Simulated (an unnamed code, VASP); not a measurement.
# CoTe: VASP beside the unnamed code

One calculation is typed for both programs; each brings its own data sets and cutoff. How far apart do they land? The cell comes out of the VASP series on this material, whose earlier steps may have relaxed, scaled or displaced it; both programs get it as it stands.

Program: the unnamed code. Level of theory: plane waves, with VASP 6.6.1 beside it; relaxation of cell and atoms at LDA. Results are calculated unless marked as measured.

## 1. Set-up

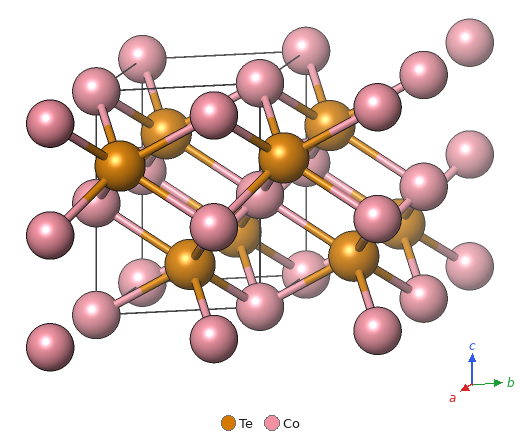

The cell as given, slightly off an axis (tellurium orange, cobalt pink). 2×2×1 cells are drawn. Bonds to atoms that aren't drawn are left out. Some periodic images of atoms are drawn too.

## 2. The unnamed code: relaxation of cell and atoms, LDA

The unnamed code runs on its default PAW (the set named soft_2) files.

The relaxed volume is the usual yardstick between codes: its relative difference is about their pressure difference at one cell divided by the bulk modulus.

Input file input.yaml:

```yaml
crystal:
  lattice:
    - [3.8173421259, 0.0, 0.0]
    - [-1.908671063, 3.305915256, 0.0]
    - [0.0, 0.0, 5.1589646783]
  atoms:
    - { symbol: Te, position: [0.6666666667, 0.3333333333, 0.75] }
    - { symbol: Te, position: [0.3333333333, 0.6666666667, 0.25] }
    - { symbol: Co, position: [0.0, 0.0, 0.5], spin: 2.0 }
    - { symbol: Co, position: [0.0, 0.0, 0.0], spin: -2.0 }
hamiltonian:
  xc: lda
  pseudopotentials: { kind: paw }
magnetization:
  spin_polarized: true
kpoints:
  mp_grid: { grid: [10, 10, 8] }
scf:
  occupations: { method: methfessel_paxton, width: 0.15 }
relax:
  f_tol: 0.01
  max_steps: 60
  cell: { stress_tol: 0.05 }
output:
  forces: true
  stress: true
```

The run is started by

```console
$ dft run input.yaml --threads 4 --pin off --max-ram 9216MiB --backend cpu --events-out ev --progress --plain --runs-dir out
```

Numbers of over 12 decimals in the logs are rounded to 6 here.

Log:

```text
Engine: dft, aarch64-unknown-linux-gnu
Pseudopotentials: kind: paw
Pseudopotential: Te, paw, valence charge 16, recommended cutoff 420 eV (normal), Te.paw
Pseudopotential: Co, paw, valence charge 17, recommended cutoff 420 eV (normal), Co.paw
Functional definition: SPW92
  exchange = slater_x
  correlation = pw_c
Crystal: 4 atoms, lattice volume = 65.105 Å³
Basis set: ecut = 420 eV, 1265 PW (Γ)
Bands: 42, of which v1, the nominal top of the filled ones, is band 33 counted from 1 (32 counted from 0)
Symmetry: 12 space group operations
Space group: P-3m1 (ITA 164), of the structure as read, at distance tolerance 4.0e-5 Å
Magnetic group: BNS 194.269 (UNI 1499), of the structure as read, at distance tolerance 4.0e-5 Å
k-points: 94 of 800
Non-local potential: Te, projectors of the file, l = 0: 2, l = 1: 2, l = 2: 2, l = 3: 2
Non-local potential: Co, projectors of the file, l = 0: 3, l = 1: 2, l = 2: 3, l = 3: 1
PAW form: soft (Blöchl's): semilocal exchange-correlation on the pseudo side does not see the compensation charge
PAW frozen core: Te, regenerated for the run's functional, and the local potential with it (the file was generated under x = pbe(κ = 0.804, μ = 0.219515), c = pbe(β = 0.066725))
PAW frozen core: Co, regenerated for the run's functional, and the local potential with it (the file was generated under x = pbe(κ = 0.804, μ = 0.219515), c = pbe(β = 0.066725))
PAW one-centre angular grid: Te, 590 points (default); XC on 64 Gauss nodes
PAW one-centre angular grid: Co, 590 points (default); XC on 64 Gauss nodes
Initial density: superposition of atomic densities (chi_scale 0.1, normalization cell)
Starting moments: Σ|m| = 4 μB on 2 of 4 sites
Starting magnetic order: altermagnet, g-wave, bulk spin-momentum locking; spin-degenerate planes through Γ normal to [0 0 1], [1 -1 0], [1 2 0], [2 1 0] of the run's lattice
Initial wavefunctions: pseudopotential atomic-orbital guess
Functional: x = slater, c = lda
iter 1 solved again at ethr=1.84e-3 eV; its pass at ethr=3.10e-3 eV (dr2=1.21e0 eV) is discarded
SCF iter   1: F=—  HF=-23775.303345 eV  |F-HF|=—  |Δ(HF+E_count)|=         —  Δρ=3.41e-2 (↑3.41e-2 ↓3.40e-2)  dr2=1.22e0  dr2_m=4.75e-1  M=0.002 μB ∫|m|=3.144 μB  β_m=0.30  ethr=1.84e-3  ⟨swp⟩=1.5  Hψ=39008  notcnv=0
Mixer restart at iter 1: flushing history
preconditioner: auto → Kerker (q_TF=auto, 2.735 Å⁻¹)  [metal: Δε(μ)=0.008 eV  Ē_g=8.953 eV  σ=0.150 eV  W_gap=0.03  n_scr=22 (ndim 8)  ℏωp=25.2 eV  f_vac=0.000  D(μ)=4.91/eV (n_scr^D=54)]
spin=Collinear: Kerker preconditioning applied to the charge; magnetization (m = ρ↑ − ρ↓) channel mixes plain (no charge-response kernel on spin).
SCF iter   2: F=—  HF=-23776.881098 eV  |F-HF|=—  |Δ(HF+E_count)|=    1.58e0  Δρ=3.66e-2 (↑3.64e-2 ↓3.66e-2)  dr2=1.55e0  dr2_m=5.80e-1  M=-0.002 μB ∫|m|=2.869 μB  β_m=0.65  ethr=1.84e-3  ⟨swp⟩=2.1  Hψ=9456  notcnv=0
SCF iter   3: F=—  HF=-23779.425471 eV  |F-HF|=—  |Δ(HF+E_count)|=    2.54e0  Δρ=3.81e-2 (↑3.81e-2 ↓3.78e-2)  dr2=1.35e0  dr2_m=7.07e-1  M=-0.001 μB ∫|m|=2.363 μB  β_m=0.38  ethr=1.84e-3  ⟨swp⟩=2.6  Hψ=11934  notcnv=0  defer=142
SCF iter   4: F=—  HF=-23779.969942 eV  |F-HF|=—  |Δ(HF+E_count)|=   5.44e-1  Δρ=2.68e-2 (↑2.50e-2 ↓2.68e-2)  dr2=4.40e-1  dr2_m=3.51e-1  M=0.002 μB ∫|m|=1.933 μB  β_m=0.30  ethr=1.84e-3  ⟨swp⟩=2.0  Hψ=10374  notcnv=0  defer=542
SCF iter   5: F=—  HF=-23780.445512 eV  |F-HF|=—  |Δ(HF+E_count)|=   4.76e-1  Δρ=2.29e-2 (↑2.29e-2 ↓2.15e-2)  dr2=4.66e-1  dr2_m=9.39e-2  M=0.002 μB ∫|m|=1.423 μB  β_m=0.88  ethr=6.66e-4  ⟨swp⟩=2.1  Hψ=11925  notcnv=0  defer=554
SCF iter   6: F=—  HF=-23780.699101 eV  |F-HF|=—  |Δ(HF+E_count)|=   2.54e-1  Δρ=2.57e-2 (↑2.38e-2 ↓2.57e-2)  dr2=1.21e0  dr2_m=1.19e-2  M=-0.009 μB ∫|m|=0.419 μB  β_m=0.94  ethr=6.66e-4  ⟨swp⟩=2.1  Hψ=12495  notcnv=0  defer=534
SCF iter   7: F=—  HF=-23780.666858 eV  |F-HF|=—  |Δ(HF+E_count)|=         —  Δρ=3.56e-2 (↑3.56e-2 ↓1.46e-2)  dr2=9.39e-1  dr2_m=7.06e-2  M=-0.004 μB ∫|m|=0.129 μB  β_m=0.94  ethr=6.66e-4  ⟨swp⟩=2.2  Hψ=15697  notcnv=0  defer=526
Mixer restart at iter 7: flushing history
SCF iter   8: F=—  HF=-23781.112890 eV  |F-HF|=—  |Δ(HF+E_count)|=   4.46e-1  Δρ=5.90e-2 (↑5.10e-2 ↓5.90e-2)  dr2=4.54e0  dr2_m=9.88e-3  M=0.000 μB ∫|m|=0.048 μB  β_m=0.55  ethr=6.66e-4  ⟨swp⟩=3.0  Hψ=17940  notcnv=0  defer=544  recentre
SCF iter   9: F=—  HF=-23780.550024 eV  |F-HF|=—  |Δ(HF+E_count)|=   5.63e-1  Δρ=1.34e-2 (↑1.34e-2 ↓2.24e-3)  dr2=8.69e-2  dr2_m=2.10e-2  M=-0.003 μB ∫|m|=0.072 μB  β_m=0.82  ethr=6.66e-4  ⟨swp⟩=2.9  Hψ=16948  notcnv=0  defer=547
SCF iter  10: F=—  HF=-23780.540206 eV  |F-HF|=—  |Δ(HF+E_count)|=   9.82e-3  Δρ=3.13e-3 (↑3.13e-3 ↓2.61e-3)  dr2=1.37e-2  dr2_m=1.20e-4  M=-0.001 μB ∫|m|=0.008 μB  β_m=0.65  ethr=1.32e-4  ⟨swp⟩=2.0  Hψ=11714  notcnv=0  defer=545
SCF iter  11: F=—  HF=-23780.538485 eV  |F-HF|=—  |Δ(HF+E_count)|=   1.72e-3  Δρ=4.35e-4 (↑4.35e-4 ↓3.05e-4)  dr2=3.49e-4  dr2_m=1.40e-5  M=-0.001 μB ∫|m|=0.002 μB  β_m=0.72  ethr=2.08e-5  ⟨swp⟩=2.0  Hψ=10029  notcnv=0  defer=549
[...]
SCF iter  17: F=—  HF=-23780.521425 eV  |F-HF|=—  |Δ(HF+E_count)|=   2.95e-6  S|Δr|=    0.00e0  Δρ=4.28e-5 (↑2.78e-5 ↓4.28e-5)  dr2=1.44e-6  dr2_m=1.19e-7  M=-0.000 μB ∫|m|=0.001 μB  β_m=0.65  ethr=4.94e-8  ⟨swp⟩=1.6  Hψ=7679  notcnv=0  defer=548
SCF iter  18: F=—  HF=-23780.521425 eV  |F-HF|=—  |Δ(HF+E_count)|=   2.75e-7  S|Δr|=    0.00e0  Δρ=1.67e-5 (↑1.67e-5 ↓1.01e-5)  dr2=1.93e-7  dr2_m=3.84e-8  M=-0.000 μB ∫|m|=0.000 μB  β_m=0.82  ethr=2.18e-9  ⟨swp⟩=2.0  Hψ=13505  notcnv=0  defer=548
SCF iter  19: F=—  HF=-23780.521425 eV  |F-HF|=—  |Δ(HF+E_count)|=   2.14e-8  S|Δr|=    0.00e0  Δρ=1.49e-5 (↑1.49e-5 ↓1.10e-5)  dr2=2.69e-7  dr2_m=1.75e-8  M=-0.000 μB ∫|m|=0.000 μB  β_m=0.91  ethr=1.52e-10  ⟨swp⟩=3.1  Hψ=21059  notcnv=0
SCF iter  20: F=—  HF=-23780.521425 eV  |F-HF|=—  |Δ(HF+E_count)|=   1.53e-8  S|Δr|=    0.00e0  Δρ=6.75e-6 (↑4.15e-6 ↓6.75e-6)  dr2=5.57e-8  dr2_m=1.33e-9  M=-0.000 μB ∫|m|=0.000 μB  β_m=0.96  ethr=1.52e-10  ⟨swp⟩=2.9  Hψ=24442  notcnv=0
SCF iter  21: F=—  HF=-23780.521425 eV  |F-HF|=—  |Δ(HF+E_count)|=   2.20e-9  S|Δr|=    0.00e0  Δρ=3.81e-6 (↑3.81e-6 ↓3.32e-6)  dr2=2.63e-8  dr2_m=2.71e-10  M=-0.000 μB ∫|m|=0.000 μB  β_m=0.89  ethr=8.44e-11  ⟨swp⟩=3.0  Hψ=20900  notcnv=0
SCF iter  22: F=-23780.521425 eV  HF=-23780.521425 eV  |F-HF|=3.78e-10  |Δ(HF+E_count)|=   1.80e-9  S|Δr|=    0.00e0  Δρ=6.52e-7 (↑6.52e-7 ↓6.08e-7)  dr2=5.29e-10  dr2_m=2.63e-11  M=-0.000 μB ∫|m|=0.000 μB  ethr=3.99e-11  ⟨swp⟩=3.0  Hψ=17374  notcnv=0
WARN: the starting moments were not kept: the SCF closed with an absolute magnetisation of 1.1e-5 μB, where they sum to 4 μB in size (2 sites). That is at most 0.1 of that sum. Measured as dr2_m measures the in/out step, that magnetisation stands 1.3e-10 eV from none, at or under the dr2_threshold of 1.0e-7 eV: it is no larger than a step whose dr2_m would equal this threshold. The system may hold no moment; this SCF [...]
SCF 1 converged in 22 iterations: F = -23780.521425 eV  dr2 = 5.29e-10
  greatest PAW one-centre occupation: 1.002 electrons in one spin orbital (limit 2), on the Co atom at site 2 (counted from 0), in its partial waves of l = 1
relax step   1: F+E_penalty+E_count = -23780.52142473 eV  Δ(F+E_penalty+E_count) = +0.000e0 eV  max|allowed force component| = 8.762e-7 eV/Å  Δτ_max = 0.0000 Å  P = +0.005 GPa  Ω = 65.105 Å³  (22 SCF iters, dr2 threshold 1.00e-7 eV, accepted)
[...]
relax step   2: F+E_penalty+E_count = -23780.52143778 eV  Δ(F+E_penalty+E_count) = -1.305e-5 eV  max|allowed force component| = 2.576e-7 eV/Å  Δτ_max = 0.0000 Å  P = -0.008 GPa  Ω = 65.110 Å³  energy of the carried Pulay correction = -4.621e-6 eV  (8 SCF iters, dr2 threshold 1.94e-8 eV, accepted)
[...]
relax step   3: F+E_penalty+E_count = -23780.52144229 eV  Δ(F+E_penalty+E_count) = -4.514e-6 eV  max|allowed force component| = 1.378e-6 eV/Å  Δτ_max = 0.0000 Å  P = -0.008 GPa  Ω = 65.110 Å³  stress off target by 1.61e-2 GPa  SCF on the basis re-selected at this cell (its energy is not comparable with the rows above)  (5 SCF iters)
basis re-selected at this cell: Δ(F+E_penalty+E_count) = -4.514e-6 eV, ΔP = +0.000 GPa vs the last step (what re-selecting the basis moved, of the pressure what is left beyond the Pulay correction that the steps carried, after the strain that the cell walked since its last selection, with what the two solves' SCF thresholds leave and, on support functions, any second-order correction that the steps lacked; it is no m [...]
SCF converged after 5 iterations
Stability not checked: this state was not tested for a lower state beside it, because cold or Methfessel-Paxton smearing, or corrected tetrahedra, fill the levels in a way that the test cannot read (fill_not_monotonic; see scf.lower_state_search)
Magnetization: -0.0000 μB (33.0000 up, 33.0000 down)
Absolute magnetization: 0.0000 μB (∫|ρ↑−ρ↓|, with the PAW one-centre terms)
Spin contamination: 0.0000 ħ² per cell (⟨S²⟩ above its minimum at these occupations)
Per-site moments (μB) at R_I (Å): [(2.2974471792762575e-10, 1.053455), (2.297447471935996e-10, 1.053455), (2.848771749713906e-6, 1.053455), (-2.8987687644960207e-6, 1.053455)]
Free energy (F): -23780.521442 eV
Harris-Foulkes:  -23780.521442 eV  (|F-HF|=7.28e-12)
Internal energy: -23780.521692 eV  (E = F + TS)
E sigma→0 (E₀):  -23780.521505 eV
Entropy (-TS):   0.000250 eV (0.062 meV/atom)
Fermi energy:    16.975001 eV
--- Per-component energies (eV) ---
  E_band       = -828.892852
  E_kinetic    = 1286.058129
  E_local      = -8365.717926  (includes V_loc(G=0)·N_el)
  E_nonlocal   = 325.265942
  E_hartree    = 4157.974050
  E_xc         = -567.012893
  E_vxc        = -624.500267  (∫ρ·V_xc dr)
  E_paw        = -11938.027595  (= ΣΔE_a)
  E_vpaw       = -1765.946482  (= ΣTr[D̂ρ^β])
  E_aug_tail   = -0.000458  (compensation charges beyond the density's cutoff)
  E_ewald      = -8681.254763
  E_core_change = 2.193824  (= ΣΔE_core)
  E_smearing   = 0.000250  (= −TS)
  E_closure    = -0.000000  (closes the sum)
  Σ components = -23780.521442   (vs F -23780.521442, Δ=0.00e0)
--- Forces (eV/Å), atoms counted from 1 ---
  atom   1  Te     0.00000000    -0.00000000    -0.00000138
  atom   2  Te     0.00000000     0.00000000     0.00000138
  atom   3  Co     0.00000000    -0.00000000     0.00000000
  atom   4  Co     0.00000000     0.00000000     0.00000000
  max |Σ_I F_I| component: 1.45e-19 eV/Å
--- Stress (GPa, compression-positive) ---
       -0.003699      -0.000000       0.000000
       -0.000000      -0.003699      -0.000000
        0.000000      -0.000000      -0.016135
  P = ⅓ Tr σ = -0.0078 GPa (-0.078 kbar)
--- Relaxed structure (2 steps of the walk, 2 accepted, 1 SCFs on fresh bases) ---
  F+E_penalty+E_count = -23780.52144229 eV   max|allowed force component| = 1.378e-6 eV/Å   (the final SCF, on the basis selected at the relaxed cell)
  cell:  # Å, volume = 65.1105 Å³
    - [3.818552, 2.8876496769276834e-11, 0]
    - [-1.909276, 3.306963, 0]
    - [0, 0, 5.156117]
  atoms:
    - { symbol: Te, position: [0.666667, 0.333333, 0.750000] }
    - { symbol: Te, position: [0.333333, 0.666667, 0.250000] }
    - { symbol: Co, position: [0, 0, 0.5] }
    - { symbol: Co, position: [0, 0, 0] }
```

Wall time 33 s (4 threads of Arm Neoverse V1, shared host); peak memory 0.67 GiB; 2.1 min of CPU time.

[end of part 1 of 2]

[Lines on the potential files, build, host, timing and source positions are cut from VASP's logs without a mark.]

[Logs are printed without paths, hosts, clocks, repeated set-up lines and the standing remarks that a program may print on its own settings, such as how far it seeks lower states.]

[Hosts, paths, dates, database ids (printed as entryN), source tags and the programs' standing remarks are cut or masked in the printed files.]
